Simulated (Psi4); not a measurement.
# SF4 (SMILES FS(F)(F)F): SVWN5/6-311+G(d,p)

Aim: the vertical ionisation energy of SF4 at SVWN5/6-311+G**, from 2 runs. 

Program for the calculation: Psi4 1.11.

4 further runs of the same task are left out: 3 that didn't finish, 1 set aside as unsound or not needed.

**Experimental background.**

From NIST CCCBDB, for the gas: dipole moment 0.63 D.

The runs below are set against these values where they give the same quantity.

**1. The molecule**

SF4 has 5 atoms, charge 0, and is taken as a singlet. As SMILES, `FS(F)(F)F`. The shape is that of a PBE0-D4/def2-TZVP optimisation.

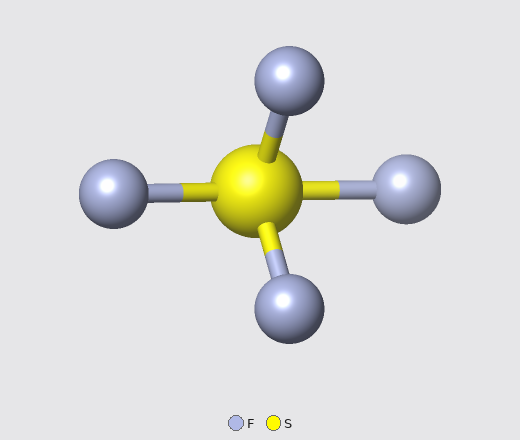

The structure, seen from a chosen angle (fluorine light blue, sulfur yellow).

**2. Energy and gradient at SVWN5/6-311+G(d,p)**

File input.dat:

```
memory 1600 MB

molecule mol {
  F     -0.561200    -0.228000     1.172800
  S      0.064000    -0.357400    -0.243000
  F      1.536700    -0.462000     0.491400
  F     -1.440100    -0.077300    -0.858200
  F      0.400600     1.124600    -0.563100
  symmetry c1
  no_reorient
  no_com
}

set {
  basis                6-311+G**
  puream               true
  e_convergence        1e-09
  d_convergence        1e-08
  scf_type             pk
  dft_radial_points    99
  dft_spherical_points 590
}

gradient('scf', dft_functional={"name": "SVWN5", "x_functionals": {"LDA_X": {}}, "c_functionals": {"LDA_C_VWN": {}}})
```

Launch:

```console
$ psi4 input.dat output.dat -n 1
```

output.dat:

```text
[...]
  Running in c1 symmetry.
[...]
  Nuclear repulsion =  298.719038940446751
[...]
  Multiplicity = 1
[...]
  Nalpha       = 26
  Nbeta        = 26
[...]
    Number of basis functions: 118
[...]
   @RKS iter   1:  -793.60166623647444    3.22733e-01   6.50085e-03 DIIS/ADIIS
[...]
   @RKS iter  13:  -793.76619144068093   -2.50111e-12   3.50602e-10 DIIS
[...]
    Orbital Energies [Eh]
    ---------------------
    Doubly Occupied:
       1A    -88.009417     2A    -24.183326     3A    -24.183316
       4A    -24.113801     5A    -24.113769     6A     -7.907555
       7A     -5.963382     8A     -5.961862     9A     -5.954117
      10A     -1.274088    11A     -1.198950    12A     -1.130114
      13A     -1.110383    14A     -0.746855    15A     -0.603475
      16A     -0.580164    17A     -0.565708    18A     -0.491333
      19A     -0.479403    20A     -0.458409    21A     -0.454130
      22A     -0.409125    23A     -0.398762    24A     -0.383717
      25A     -0.376431    26A     -0.323637
[...]
  @RKS Final Energy:  -793.76619144068093
   => Energetics <=
    Nuclear Repulsion Energy =            298.7190389404467510
    One-Electron Energy =               -1698.9492592159137985
    Two-Electron Energy =                 670.0800095140641588
    DFT Exchange-Correlation Energy =     -63.6159806792780884
    Empirical Dispersion Energy =           0.0000000000000000
    VV10 Nonlocal Energy =                  0.0000000000000000
    Total Energy =                       -793.7661914406809274
[...]
 Multipole Moments:
 ------------------------------------------------------------------------------------
     Multipole            Electronic (a.u.)      Nuclear  (a.u.)        Total (a.u.)
 ------------------------------------------------------------------------------------
 L = 1.  Multiply by 2.5417464519 to convert [e a0] to [Debye]
 Dipole X            :         -0.7979231            0.8465973            0.0486742
 Dipole Y            :          4.4581872           -4.7294176           -0.2712304
 Dipole Z            :          3.0318118           -3.2161249           -0.1843131
 Magnitude           :                                                    0.3315213
[...]
  -Total Gradient:
     Atom            X                  Y                   Z
    ------   -----------------  -----------------  -----------------
       1        0.011850871932    -0.002325193579    -0.026813716824
       2       -0.005616857527     0.031458460699     0.021402488424
       3       -0.020468939403     0.002146691513    -0.009674060563
       4        0.020647775981    -0.003159891928     0.008971010841
       5       -0.006428216625    -0.028034768416     0.006172356578
[...]
```

Wall time 53 s (1 thread of AMD EPYC, shared host); peak memory 0.67 GiB.

**3. The doublet cation: a single-point energy at USVWN5/6-311+G(d,p)**

File f4s.xyz:

```xyz
5
F4S
F     -0.561200    -0.228000     1.172800
S      0.064000    -0.357400    -0.243000
F      1.536700    -0.462000     0.491400
F     -1.440100    -0.077300    -0.858200
F      0.400600     1.124600    -0.563100
```

File job.py:

```python
import psi4

psi4.set_memory(1600000000)
psi4.set_num_threads(1)
psi4.set_output_file('run.log', False)

with open('f4s.xyz') as f:
    atoms = ''.join(f.readlines()[2:])
molecule = psi4.geometry('1 2\n' + atoms + 'symmetry c1\nno_reorient\nno_com')

psi4.set_options({
    'basis': '6-311+G**',
    'reference': 'uks',
    'puream': True,
    'e_convergence': 1e-09,
    'd_convergence': 1e-08,
    'scf_type': 'pk',
    'dft_radial_points': 99,
    'dft_spherical_points': 590,
    'maxiter': 100,
})

E, wfn = psi4.energy('scf', dft_functional={"name": "SVWN5", "x_functionals": {"LDA_X": {}}, "c_functionals": {"LDA_C_VWN": {}}}, return_wfn=True)
psi4.oeprop(wfn, 'LOWDIN_CHARGES', 'DIPOLE', 'WIBERG_LOWDIN_INDICES')
print('E =', round(E, 9))
```

Launch:

```console
$ python job.py
```

run.log:

```text
[...]
  Running in c1 symmetry.
[...]
  Nuclear repulsion =  298.719038940446751
[...]
  Multiplicity = 2
[...]
  Nalpha       = 26
  Nbeta        = 25
[...]
    Number of basis functions: 118
[...]
   @UKS iter   1:  -793.11620108638363    8.08199e-01   6.01814e-03 ADIIS/DIIS
[...]
   @UKS iter  13:  -793.29482412504888   -1.12550e-11   8.36103e-09 DIIS
[...]
   @S^2 Observed:                7.514760621E-01
[...]
    Orbital Energies [Eh]
    ---------------------
    Alpha Occupied:
       1A    -88.346718     2A    -24.458870     3A    -24.458859
       4A    -24.452199     5A    -24.452172     6A     -8.239945
       7A     -6.295213     8A     -6.294235     9A     -6.291509
      10A     -1.557592    11A     -1.468316    12A     -1.449384
      13A     -1.418238    14A     -1.041686    15A     -0.882435
      16A     -0.874523    17A     -0.856511    18A     -0.765598
      19A     -0.758474    20A     -0.755524    21A     -0.716760
      22A     -0.707715    23A     -0.694418    24A     -0.673540
      25A     -0.664945    26A     -0.655498
    Alpha Virtual:
[...]
  @UKS Final Energy:  -793.29482412504888
   => Energetics <=
    Nuclear Repulsion Energy =            298.7190389404467510
    One-Electron Energy =               -1683.4654761797514766
    Two-Electron Energy =                 654.6120598039933611
    DFT Exchange-Correlation Energy =     -63.1604466897375758
    Empirical Dispersion Energy =           0.0000000000000000
    VV10 Nonlocal Energy =                  0.0000000000000000
    Total Energy =                       -793.2948241250488763
[...]
 Multipole Moments:
 ------------------------------------------------------------------------------------
     Multipole            Electronic (a.u.)      Nuclear  (a.u.)        Total (a.u.)
 ------------------------------------------------------------------------------------
 L = 1.  Multiply by 2.5417464519 to convert [e a0] to [Debye]
 Dipole X            :         -0.7172037            0.8465973            0.1293936
 Dipole Y            :          4.0069846           -4.7294176           -0.7224330
 Dipole Z            :          2.7249772           -3.2161249           -0.4911477
 Magnitude           :                                                    0.8831071
[...]
```

On the terminal:

```text
E = -793.294824125
```

Wall time 59 s (1 thread of AMD EPYC, shared host); peak memory 0.67 GiB.

**4. Results**

At SVWN5/6-311+G**:

| quantity | value |
| --- | --- |
| singlet SF4: total energy | -793.76619 Eh |
| singlet SF4: dipole moment | 0.84 D |
| singlet SF4: HOMO energy | -8.81 eV |
| singlet SF4: LUMO energy | -3.65 eV |
| singlet SF4: HOMO–LUMO gap | 5.16 eV |
| singlet SF4: largest force on an atom | 1.978 eV/Å |
| doublet cation: total energy | -793.29482 Eh |
| doublet cation: HOMO energy (highest over α and β) | -17.84 eV |
| doublet cation: LUMO energy (lowest over α and β) | -16.87 eV |
| doublet cation: ⟨S²⟩ | 0.751 |
| vertical ionisation energy (to the doublet cation) | 12.827 eV |

What this shows: Removing an electron at fixed nuclei costs 12.83 eV (1238 kJ/mol). The largest force (singlet SF4) is 1.98 eV/Å: the shape isn't a stationary point for this species at this level. The negative HOMO energy of the first species, 8.81 eV, lies 4.02 eV below that difference. At SVWN5/6-311+G**: The measured dipole moment is 0.63 D (NIST CCCBDB); the computed value is 0.21 D (34 %) too high.
